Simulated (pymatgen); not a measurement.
# Diffraction lines of BaC₆

BaC₆ is hexagonal, space group P6₃/mmc (No. 194). What is shown is a simulation from the crystal structure: Cu Kα₁ radiation (1.5406 Å), from 0° to 70°, kinematic theory, the atoms at rest. Lines under 0.5 % of the strongest are left out.

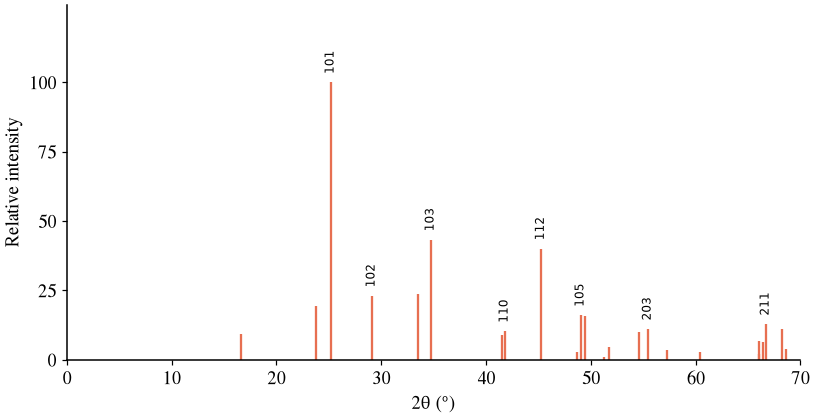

**Where would the line at 34.76° stand with Cr Kα radiation (2.291 Å)?** The spacing stays at 2.579 Å, so sin θ = 2.291 / (2 × 2.579) = 0.4443 and 2θ = 52.8°.

**(100) stands at 23.78° and (004) at 33.52°. What are a and c of this hexagonal cell?** (100) gives a = d√(4(h² + hk + k²)/3) = 3.738 × 1.155 = 4.32 Å; (004) gives c = 4d = 4 × 2.671 = 10.68 Å.

**Which spacing of lattice planes gives the strongest line?** d = λ / (2 sin θ) = 1.5406 / (2 × sin 12.610°) = 3.528 Å; the planes are (101).

Cost of the run (pymatgen, X-ray powder pattern, BaC6): 2 s of wall time on 1 thread of Arm Neoverse N1, shared host.
